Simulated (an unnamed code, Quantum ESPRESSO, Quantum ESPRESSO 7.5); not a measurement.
## Au(111), 5 layers: capacitance across a vacuum gap

Aim: potential against charge for Au(111), 5 layers facing a metal electrode, and the capacitance that follows.

Method: plane-wave DFT, PBE, GBRV ultrasoft pseudopotentials (geometry by the unnamed code with PAW datasets; geometry under PBE), in Quantum ESPRESSO 7.5.

Experimental background.

For Au (clean (111) face, which reconstructs), “Properties of real metallic surfaces: Effects of density functional semilocality and van der Waals nonlocality” (2017, arxiv:1702.08515) quotes earlier work: work function (clean (111) face, which reconstructs) 5.33 eV.

**1. The structure**

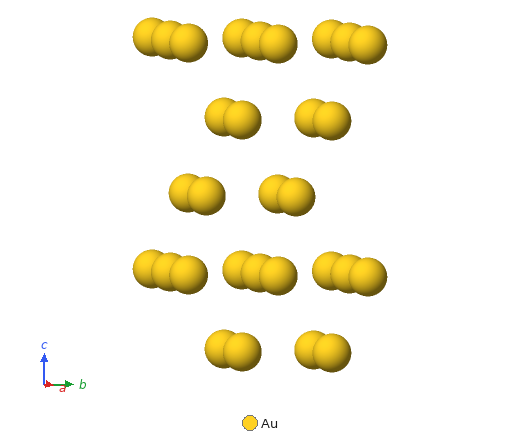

Start, viewed from the side, with the c axis up; gold yellow. 2×2×1 cells are drawn. Some periodic images of atoms are drawn too.

The cell holds 5 atoms: 5 Au. Its edges and angles: a = 2.885 Å, b = 2.885 Å, c = 24.422 Å, α = 90.0°, β = 90.0°, γ = 60.0°. It derives from Au. Vacuum lies along c.

**2. Geometry from the unnamed code**

The geometry comes first, from a plane-wave PAW code, so that the later runs on this slab share one structure.

File input.yaml:

```yaml
crystal:
  lattice:
    - [2.8849956672, 0.0, 0.0]
    - [1.4424978336, 2.4984795376, 0.0]
    - [0.0, 0.0, 24.4223563932]
  atoms:
    - { symbol: Au, position: [0.6666666667, 0.6666666667, 0.3070956741] }
    - { symbol: Au, position: [0.0, 0.0, 0.4035478371] }
    - { symbol: Au, position: [0.3333333333, 0.3333333333, 0.5] }
    - { symbol: Au, position: [0.6666666667, 0.6666666667, 0.5964521629] }
    - { symbol: Au, position: [0.0, 0.0, 0.6929043259] }
kpoints:
  mp_grid: { grid: [12, 12, 1] }
hamiltonian:
  xc: pbe
scf:
  occupations: { method: fermi_dirac, width: 0.1 }
  convergence: { dr2_threshold: 1.0e-08 }
efield:
  axis: 3
  dipole_correction: true
  ramp_position: 0.97
  ramp_width: 0.04
relax:
  f_tol: 0.01
  constraints: [{ sites: [0, 1, 2] }]
output:
  write_potential: true
  write_density: true
  volumetric_format: npy
```

The run is started by

```sh
> dft run input.yaml --threads 4 --pin off --max-ram 8192MiB --backend cpu --events-out ev --progress --plain --runs-dir out
```

Numbers of over 12 decimals in the logs are rounded to 6 here.

What it wrote:

```text
Engine: dft, aarch64-unknown-linux-gnu
Pseudopotentials: kind: paw
Pseudopotential: Au, paw, valence charge 19, recommended cutoff 420 eV (normal), Au.paw
Functional definition: PBE
  parameter kappa = 0.804
  parameter beta = 0.066725
  exchange = pbe_x(kappa = kappa, mu = beta*pi^2/3)
  correlation = pbe_c(beta = beta)
Crystal: 5 atoms, lattice volume = 176.039 Å³
Basis set: ecut = 420 eV, 3429 PW (Γ), exchange–correlation on 40×40×360 points (8 copies of the dense FFT grid, shifted against one another)
Bands: 57, of which v1, the nominal top of the filled ones, is band 48 counted from 1 (47 counted from 0)
Symmetry: 6 space group operations
k-points: 19 of 144 (time reversal used)
Non-local potential: Au, projectors of the file, l = 0: 3, l = 1: 2, l = 2: 2, l = 3: 1
PAW form: soft (Blöchl's): semilocal exchange-correlation on the pseudo side does not see the compensation charge
PAW one-centre angular grid: Au, 590 points (default); XC on 64 Gauss nodes
Initial density: superposition of atomic densities (neutral atoms: chi_scale 0, normalization atom), corrected by the library's trained network
Initial wavefunctions: pseudopotential atomic-orbital guess
Functional: x = pbe(κ = 0.804, μ = 0.219515), c = pbe(β = 0.066725)
SCF iter   1: F=—  HF=-65745.973767 eV  |F-HF|=—  |Δ(HF+E_count)|=         —  Δρ=3.63e-3  dr2=5.28e-1  ethr=1.77e-3  p=0.000 e·Å  D=9.81e-5 V/Å  ΔV_dip=-0.00 eV  dr2_dipole=3.21e-6  V_vac-E_F(+/−)=4.68/4.69 eV  ⟨swp⟩=8.0  Hψ=4484  notcnv=0  defer=21
efield: sawtooth ramp at fractional position 0.9700 (set: `efield.ramp_position`, or a place that a band, a saddle search or an elastic batch's reference lends), width 0.0400; the density the first Hamiltonian is built on has a dipole p = 0.000 e·Å; the dipole correction subtracts the counter field D = 9.81e-5 V/Å, which shifts the + side's vacuum level by -0.00 eV against the − side's; the planar-averaged density in the ramp window peaks in size at 3.3e-5 e/Å³
preconditioner: auto → LDOS  [metal: Δε(μ)=0.031 eV  Ē_g=9.234 eV  σ=0.100 eV  W_gap=0.08  n_scr=18 (ndim 8)  ℏωp=20.8 eV  f_vac=0.479  D(μ)=1.98/eV (n_scr^D=10)  β→1.0]
SCF iter   2: F=—  HF=-65745.955812 eV  |F-HF|=—  |Δ(HF+E_count)|=   1.80e-2  Δρ=2.46e-3  dr2=2.40e-2  ethr=5.55e-4  p=0.000 e·Å  D=1.42e-5 V/Å  ΔV_dip=-0.00 eV  dr2_dipole=1.00e-8  V_vac-E_F(+/−)=5.23/5.23 eV  ⟨swp⟩=2.2  Hψ=1395  notcnv=0  defer=39
SCF iter   3: F=—  HF=-65745.953050 eV  |F-HF|=—  |Δ(HF+E_count)|=   2.76e-3  Δρ=8.83e-4  dr2=3.61e-3  ethr=2.53e-5  p=-0.000 e·Å  D=-6.49e-5 V/Å  ΔV_dip=0.00 eV  dr2_dipole=6.20e-7  V_vac-E_F(+/−)=5.13/5.13 eV  ⟨swp⟩=2.3  Hψ=1867  notcnv=0  defer=39
SCF iter   4: F=—  HF=-65745.952468 eV  |F-HF|=—  |Δ(HF+E_count)|=   5.82e-4  Δρ=2.95e-4  dr2=4.73e-4  ethr=3.80e-6  p=0.000 e·Å  D=2.19e-5 V/Å  ΔV_dip=-0.00 eV  dr2_dipole=1.97e-8  V_vac-E_F(+/−)=5.17/5.17 eV  ⟨swp⟩=2.1  Hψ=1617  notcnv=0  defer=39
SCF iter   5: F=—  HF=-65745.952399 eV  |F-HF|=—  |Δ(HF+E_count)|=   6.92e-5  Δρ=8.48e-5  dr2=2.12e-5  ethr=4.98e-7  p=-0.000 e·Å  D=-7.83e-6 V/Å  ΔV_dip=0.00 eV  dr2_dipole=1.12e-8  V_vac-E_F(+/−)=5.18/5.18 eV  ⟨swp⟩=2.5  Hψ=1656  notcnv=0  defer=39
SCF iter   6: F=—  HF=-65745.952382 eV  |F-HF|=—  |Δ(HF+E_count)|=   1.73e-5  Δρ=1.90e-5  dr2=1.50e-6  ethr=2.23e-8  p=0.000 e·Å  D=2.12e-6 V/Å  ΔV_dip=-0.00 eV  dr2_dipole=7.92e-10  V_vac-E_F(+/−)=5.18/5.18 eV  ⟨swp⟩=2.6  Hψ=1910  notcnv=0  defer=39
SCF iter   7: F=—  HF=-65745.952391 eV  |F-HF|=—  |Δ(HF+E_count)|=   9.68e-6  Δρ=5.53e-6  dr2=5.66e-8  ethr=1.58e-9  p=-0.000 e·Å  D=-1.37e-6 V/Å  ΔV_dip=0.00 eV  dr2_dipole=1.62e-10  V_vac-E_F(+/−)=5.18/5.18 eV  ⟨swp⟩=2.2  Hψ=1571  notcnv=0  defer=37
SCF iter   8: F=—  HF=-65745.952392 eV  |F-HF|=—  |Δ(HF+E_count)|=   5.89e-8  Δρ=2.05e-6  dr2=1.56e-8  ethr=1.05e-11  p=0.000 e·Å  D=3.39e-6 V/Å  ΔV_dip=-0.00 eV  dr2_dipole=8.48e-11  V_vac-E_F(+/−)=5.18/5.18 eV  ⟨swp⟩=10.5  Hψ=7857  notcnv=0
SCF iter   9: F=-65745.952392 eV  HF=-65745.952392 eV  |F-HF|=5.02e-9  |Δ(HF+E_count)|=   3.41e-9  Δρ=6.88e-7  dr2=1.82e-9  ethr=1.05e-11  p=0.000 e·Å  D=4.18e-7 V/Å  ΔV_dip=-0.00 eV  dr2_dipole=3.78e-12  V_vac-E_F(+/−)=5.18/5.18 eV  ⟨swp⟩=9.8  Hψ=7268  notcnv=0
SCF 1 converged in 9 iterations: F = -65745.952392 eV  dr2 = 1.82e-9
  greatest PAW one-centre occupation: 1.000 electrons in one spin orbital (limit 2), on the Au atom at site 2 (counted from 0), in its partial waves of l = 0
relax step   1: F+E_penalty+E_count = -65745.95239151 eV  Δ(F+E_penalty+E_count) = +0.000e0 eV  max|allowed force component| = 5.053e-1 eV/Å  Δτ_max = 0.0000 Å  (9 SCF iters, accepted)
Initial density: handed on by an earlier stage of this run
Initial wavefunctions: those handed on with the density
iter 1 solved again at ethr=6.02e-5 eV; its pass at ethr=3.10e-3 eV (dr2=5.72e-2 eV) is discarded
SCF iter   1: F=—  HF=-65746.014182 eV  |F-HF|=—  |Δ(HF+E_count)|=         —  Δρ=5.42e-3  dr2=7.28e-2  ethr=6.02e-5  p=-0.000 e·Å  D=-4.51e-7 V/Å  ΔV_dip=0.00 eV  dr2_dipole=1.00e-2  V_vac-E_F(+/−)=5.21/5.21 eV  ⟨swp⟩=2.0  Hψ=4414  notcnv=0  defer=36
efield: sawtooth ramp at fractional position 0.9700 (set: `efield.ramp_position`, or a place that a band, a saddle search or an elastic batch's reference lends), width 0.0400; the density the first Hamiltonian is built on has a dipole p = -0.000 e·Å; the dipole correction subtracts the counter field D = -4.51e-7 V/Å, which shifts the + side's vacuum level by +0.00 eV against the − side's; the planar-averaged density in the ramp window peaks in size at 1.7e-5 e/Å³
eigensolver tolerance schedule calibrated: the retry pair's looser diagonalisation under-reported the residual by θ = 0.22 (0.13/decade); ethr = c·dr2/N_el runs at the constant in force after the calibration composes with the one it found (an armed cap, an earlier calibration), c = 6.3e-2
preconditioner: auto → LDOS  [metal: Δε(μ)=0.051 eV  Ē_g=9.240 eV  σ=0.100 eV  W_gap=0.13  n_scr=18 (ndim 8)  ℏωp=20.8 eV  f_vac=0.472  D(μ)=1.84/eV (n_scr^D=10)  β→1.0]
SCF iter   2: F=—  HF=-65746.021495 eV  |F-HF|=—  |Δ(HF+E_count)|=   7.31e-3  Δρ=4.22e-3  dr2=1.07e-1  ethr=4.85e-5  p=0.004 e·Å  D=3.68e-3 V/Å  ΔV_dip=-0.09 eV  dr2_dipole=9.50e-3  V_vac-E_F(+/−)=5.10/5.19 eV  ⟨swp⟩=2.9  Hψ=1856  notcnv=0  defer=36
SCF iter   3: F=—  HF=-65746.000158 eV  |F-HF|=—  |Δ(HF+E_count)|=   2.13e-2  Δρ=8.78e-4  dr2=3.53e-3  ethr=4.85e-5  p=-0.004 e·Å  D=-3.82e-3 V/Å  ΔV_dip=0.09 eV  dr2_dipole=5.26e-4  V_vac-E_F(+/−)=5.29/5.19 eV  ⟨swp⟩=2.2  Hψ=1770  notcnv=0  defer=36
[...]
SCF iter   2: F=—  HF=-65746.009325 eV  |F-HF|=—  |Δ(HF+E_count)|=   5.75e-4  Δρ=1.98e-3  dr2=2.04e-2  ethr=1.57e-5  p=-0.001 e·Å  D=-7.45e-4 V/Å  ΔV_dip=0.02 eV  dr2_dipole=5.44e-3  V_vac-E_F(+/−)=5.22/5.20 eV  ⟨swp⟩=2.8  Hψ=2074  notcnv=0  defer=44
SCF iter   3: F=—  HF=-65746.005559 eV  |F-HF|=—  |Δ(HF+E_count)|=   3.77e-3  Δρ=4.58e-4  dr2=8.67e-4  ethr=1.57e-5  p=-0.005 e·Å  D=-4.64e-3 V/Å  ΔV_dip=0.11 eV  dr2_dipole=1.46e-4  V_vac-E_F(+/−)=5.31/5.20 eV  ⟨swp⟩=2.1  Hψ=1661  notcnv=0  defer=44
SCF iter   4: F=—  HF=-65746.005443 eV  |F-HF|=—  |Δ(HF+E_count)|=   1.16e-4  Δρ=1.98e-4  dr2=1.39e-4  ethr=9.13e-7  p=-0.004 e·Å  D=-4.08e-3 V/Å  ΔV_dip=0.10 eV  dr2_dipole=3.42e-5  V_vac-E_F(+/−)=5.29/5.19 eV  ⟨swp⟩=3.0  Hψ=1894  notcnv=0  defer=44
SCF iter   5: F=—  HF=-65746.005418 eV  |F-HF|=—  |Δ(HF+E_count)|=   2.48e-5  Δρ=5.71e-5  dr2=1.35e-5  ethr=1.46e-7  p=-0.004 e·Å  D=-4.44e-3 V/Å  ΔV_dip=0.11 eV  dr2_dipole=2.11e-6  V_vac-E_F(+/−)=5.30/5.19 eV  ⟨swp⟩=2.0  Hψ=1479  notcnv=0  defer=44
SCF iter   6: F=—  HF=-65746.005421 eV  |F-HF|=—  |Δ(HF+E_count)|=   3.65e-6  Δρ=1.22e-5  dr2=6.62e-7  ethr=1.42e-8  p=-0.004 e·Å  D=-4.51e-3 V/Å  ΔV_dip=0.11 eV  dr2_dipole=8.75e-8  V_vac-E_F(+/−)=5.30/5.19 eV  ⟨swp⟩=2.1  Hψ=1643  notcnv=0  defer=44
SCF iter   7: F=—  HF=-65746.005434 eV  |F-HF|=—  |Δ(HF+E_count)|=   1.29e-5  Δρ=3.47e-6  dr2=1.79e-8  ethr=6.97e-10  p=-0.004 e·Å  D=-4.52e-3 V/Å  ΔV_dip=0.11 eV  dr2_dipole=1.56e-14  V_vac-E_F(+/−)=5.30/5.19 eV  ⟨swp⟩=2.9  Hψ=1853  notcnv=0  defer=44
SCF iter   8: F=-65746.005434 eV  HF=-65746.005434 eV  |F-HF|=7.80e-9  |Δ(HF+E_count)|=   4.00e-8  Δρ=1.07e-6  dr2=1.84e-9  ethr=1.05e-11  p=-0.004 e·Å  D=-4.52e-3 V/Å  ΔV_dip=0.11 eV  dr2_dipole=5.43e-11  V_vac-E_F(+/−)=5.30/5.19 eV  ⟨swp⟩=9.7  Hψ=7411  notcnv=0
SCF 3 converged in 8 iterations: F = -65746.005434 eV  dr2 = 1.84e-9
relax step   3: F+E_penalty+E_count = -65746.00543437 eV  Δ(F+E_penalty+E_count) = -5.748e-3 eV  max|allowed force component| = 3.551e-2 eV/Å  Δτ_max = 0.0666 Å  (8 SCF iters, accepted)
SCF iter   1: F=—  HF=-65746.005557 eV  |F-HF|=—  |Δ(HF+E_count)|=         —  Δρ=1.73e-4  dr2=1.77e-4  ethr=7.07e-7  p=-0.004 e·Å  D=-4.52e-3 V/Å  ΔV_dip=0.11 eV  dr2_dipole=6.86e-5  V_vac-E_F(+/−)=5.30/5.19 eV  ⟨swp⟩=3.1  Hψ=2271  notcnv=0  defer=44
efield: sawtooth ramp at fractional position 0.9700 (set: `efield.ramp_position`, or a place that a band, a saddle search or an elastic batch's reference lends), width 0.0400; the density the first Hamiltonian is built on has a dipole p = -0.004 e·Å; the dipole correction subtracts the counter field D = -4.52e-3 V/Å, which shifts the + side's vacuum level by +0.11 eV against the − side's; the planar-averaged density in the ramp window peaks in size at 1.3e-5 e/Å³
preconditioner: auto → LDOS  [metal: Δε(μ)=0.035 eV  Ē_g=9.211 eV  σ=0.100 eV  W_gap=0.09  n_scr=18 (ndim 8)  ℏωp=20.8 eV  f_vac=0.469  D(μ)=1.87/eV (n_scr^D=10)  β→1.0]
SCF iter   2: F=—  HF=-65746.005561 eV  |F-HF|=—  |Δ(HF+E_count)|=   3.92e-6  Δρ=1.16e-4  dr2=7.91e-5  ethr=1.87e-7  p=-0.005 e·Å  D=-4.74e-3 V/Å  ΔV_dip=0.12 eV  dr2_dipole=9.99e-6  V_vac-E_F(+/−)=5.31/5.19 eV  ⟨swp⟩=2.1  Hψ=1893  notcnv=0  defer=44
SCF iter   3: F=—  HF=-65746.005547 eV  |F-HF|=—  |Δ(HF+E_count)|=   1.39e-5  Δρ=3.49e-5  dr2=5.69e-6  ethr=8.33e-8  p=-0.005 e·Å  D=-4.67e-3 V/Å  ΔV_dip=0.11 eV  dr2_dipole=7.66e-8  V_vac-E_F(+/−)=5.31/5.19 eV  ⟨swp⟩=2.1  Hψ=1703  notcnv=0  defer=44
SCF iter   4: F=—  HF=-65746.005546 eV  |F-HF|=—  |Δ(HF+E_count)|=   1.06e-6  Δρ=7.23e-6  dr2=1.44e-7  ethr=5.99e-9  p=-0.005 e·Å  D=-4.66e-3 V/Å  ΔV_dip=0.11 eV  dr2_dipole=2.31e-8  V_vac-E_F(+/−)=5.31/5.19 eV  ⟨swp⟩=3.0  Hψ=1841  notcnv=0  defer=44
SCF iter   5: F=—  HF=-65746.005546 eV  |F-HF|=—  |Δ(HF+E_count)|=   3.45e-8  Δρ=2.45e-6  dr2=1.24e-8  ethr=1.52e-10  p=-0.005 e·Å  D=-4.66e-3 V/Å  ΔV_dip=0.11 eV  dr2_dipole=3.95e-10  V_vac-E_F(+/−)=5.31/5.19 eV  ⟨swp⟩=2.1  Hψ=1752  notcnv=0  defer=44
SCF iter   6: F=-65746.005546 eV  HF=-65746.005546 eV  |F-HF|=2.78e-9  |Δ(HF+E_count)|=   7.80e-9  Δρ=7.98e-7  dr2=1.86e-9  ethr=1.05e-11  p=-0.005 e·Å  D=-4.66e-3 V/Å  ΔV_dip=0.11 eV  dr2_dipole=3.09e-10  V_vac-E_F(+/−)=5.31/5.19 eV  ⟨swp⟩=9.6  Hψ=7038  notcnv=0
SCF 4 converged in 6 iterations: F = -65746.005546 eV  dr2 = 1.86e-9
relax step   4: F+E_penalty+E_count = -65746.00554634 eV  Δ(F+E_penalty+E_count) = -1.120e-4 eV  max|allowed force component| = 1.705e-3 eV/Å  Δτ_max = 0.0063 Å  (6 SCF iters, accepted)
NSCF: frozen V_eff on 19 k-points
the band table was solved once a step of the walk had ended and its energy, with any forces and stress, was formed, with the checks that follow a solve (5569 applications of the Hamiltonian). They found nothing against the state; the energy, forces and stress were not computed again (output.eigenvalues in the input reference)
WARN: The output density's exchange-correlation potential varies sharply where the density is thin. Do not read a vacuum level from v_tot or v_xc, or from such a field of the output density. On a cell that repeats whose density bears no net charge and no dipole along the vacuum's axis use v_es (v_loc + v_h of the components); under efield.dipole_correction with no amplitude use v_es + v_field, which holds any externa [...]
SCF converged after 6 iterations
Free energy (F): -65746.005546 eV
Harris-Foulkes:  -65746.005546 eV  (|F-HF|=2.78e-9)
Internal energy: -65745.947444 eV  (E = F + TS)
E sigma→0 (E₀):  -65745.976495 eV
Entropy (-TS):   -0.058103 eV (-11.621 meV/atom)
Fermi energy:    7.210522 eV
Dipole field:    D = -0.004633 V/Å  (p = -0.004508 e·Å, saw-weighted, corrected)
Work function:   Φ+ = 5.3064 eV   Φ− = 5.1933 eV
Levels:          The Fermi level and band energies are counted from a zero that moves with the ramp; work functions are not
--- Per-component energies (eV) ---
  E_band       = -2279.658421
  E_kinetic    = 3022.034567
  E_local      = -129650.677605  (includes V_loc(G=0)·N_el)
  E_nonlocal   = 371.613567
  E_hartree    = 63579.660592
  E_xc         = -1138.142033
  E_vxc        = -1373.438864  (∫ρ·V_xc dr)
  E_paw        = -48533.996600  (= ΣΔE_a)
  E_vpaw       = -1808.661101  (= ΣTr[D̂ρ^β])
  E_aug_tail   = 0.007272  (compensation charges beyond the density's cutoff)
  E_efield     = 0.000010  (sawtooth field / dipole correction)
  E_vefield    = 0.139899  (∫n·V_field dr)
  E_ewald      = 46603.552786
  E_smearing   = -0.058103  (= −TS)
  E_closure    = 0.000000  (closes the sum)
  Σ components = -65746.005546   (vs F -65746.005546, Δ=0.00e0)
--- Forces (eV/Å), atoms counted from 1 ---
  atom   1  Au     0.00000000     0.00000000    -0.50570712
  atom   2  Au    -0.00000000    -0.00000000     0.14486862
  atom   3  Au    -0.00000000     0.00000000     0.36127133
  atom   4  Au    -0.00000000     0.00000000    -0.00170508
  atom   5  Au     0.00000000     0.00000000     0.00127231
  max |Σ_I F_I| component: 5.70e-8 eV/Å
--- Band table (eV; the first three rows and the last of 19) ---
  k-point 0: bands = [... 44 lower, 4.6923, 5.1047, 5.1047, 5.2685, 5.2685, 6.2733, 7.2249, 11.4114, ... 5 higher]
  k-point 1: bands = [... 44 lower, 4.7154, 4.8529, 5.1004, 5.2740, 5.2851, 6.7076, 7.8476, 11.5126, ... 5 higher]
  k-point 2: bands = [... 44 lower, 4.6669, 4.8442, 5.0845, 5.2884, 5.8395, 7.4497, 9.1014, 11.8466, ... 5 higher]
  k-point 18: bands = [... 44 lower, 5.1509, 10.0965, 10.1029, 10.1471, 10.6744, 10.7506, 11.8823, 12.3242, ... 5 higher]
--- Relaxed structure (4 steps of the walk, 4 accepted, 0 SCFs on fresh bases) ---
  F+E_penalty+E_count = -65746.00554634 eV   max|allowed force component| = 1.705e-3 eV/Å
  atoms:
    - { symbol: Au, position: [0.666667, 0.666667, 0.3070956741] }
    - { symbol: Au, position: [0.0, 0.0, 0.403548] }
    - { symbol: Au, position: [0.333333, 0.333333, 0.5] }
    - { symbol: Au, position: [0.666667, 0.666667, 0.600677] }
    - { symbol: Au, position: [-6.787950137129983e-18, 0, 0.703738] }
```

Run time: 16 s. Hardware: 4 threads of Arm Neoverse V2, shared host; peak memory 0.63 GiB.

The steps of the relaxation:

```csv
step,energy less that of the first step (eV),largest force component (eV/Å)
1,0.0000,0.5053
2,-0.0473,0.2018
3,-0.0530,0.0355
4,-0.0532,0.0017
```

Forces are held to the 6 operations that the run works with; a distortion that breaks them can't arise in this run.

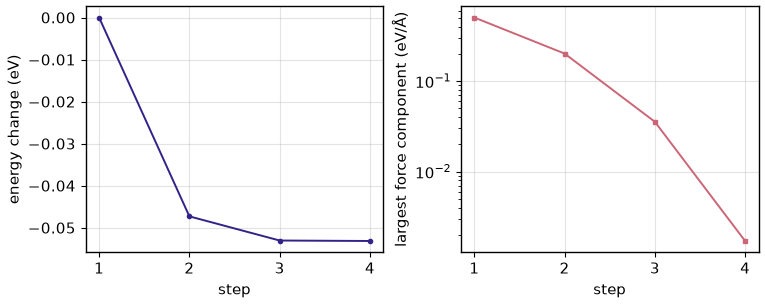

Energy and largest force along the relaxation.

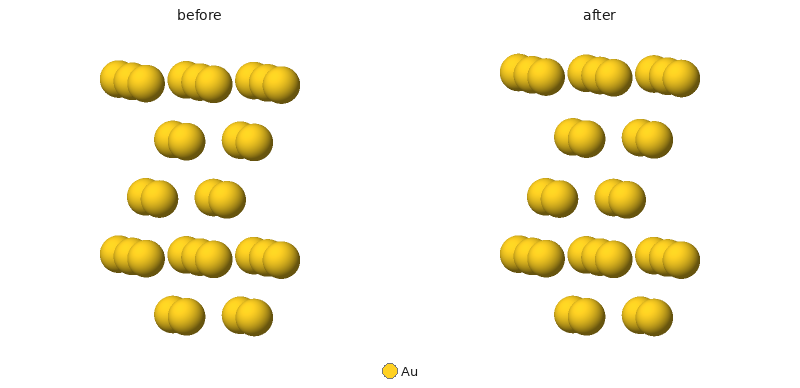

Before and after, at one scale.

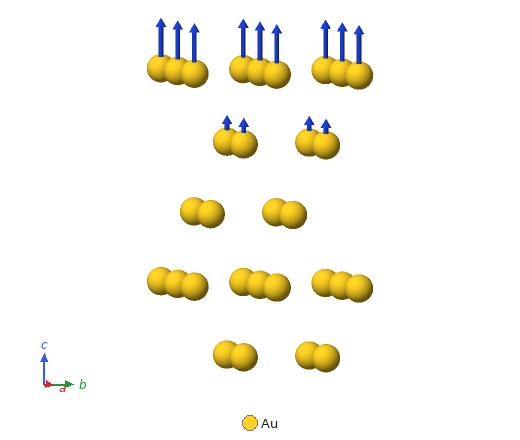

Displacements in the relaxation, exaggerated; the longest in the cell stands for 0.26 Å. 2×2×1 cells are drawn. Some periodic images of atoms are drawn too.

The atoms that moved most (Å):

```csv
atom,dx,dy,dz,length
Au5,0.000,0.000,0.265,0.265
Au4,0.000,0.000,0.103,0.103
```

The relaxed structure:

```xyz
5
Lattice="2.8850 0.0000 0.0000 1.4425 2.4985 0.0000 0.0000 0.0000 24.4224" Properties=species:S:1:pos:R:3
Au    2.8850    1.6657    7.5000
Au    0.0000    0.0000    9.8556
Au    1.4425    0.8328   12.2112
Au    2.8850    1.6657   14.6700
Au    0.0000    0.0000   17.1869
```

The relaxation lowers the energy by 11 meV an atom. Held were the atoms numbered 1, 2 and 3; the forces quoted are those on the free ones.

Numbers from this step:

- free energy: -65746.0055 eV
- energy at zero smearing: -65745.9765 eV
- smearing term TS: 0.05810 eV
- Fermi energy: 7.211 eV
- symmetry operations: 6
- work function of the upper face: 5.306 eV
- work function of the lower face: 5.193 eV
- dipole along the normal: -0.004508 e·Å

(Part 1 of 6 ends here.)

[Logs are printed without paths, hosts, clocks, repeated set-up lines and the standing remarks that a program may print on its own settings, such as how far it seeks lower states.]

[Hosts, paths, dates, database ids (printed as entryN), source tags and the programs' standing remarks are cut or masked in the printed files.]

[Maps of the electrostatic potential energy from the unnamed code leave out the sawtooth potential of an applied field or a dipole correction, so their vacuum need not be flat; planar profiles and work functions include it.]
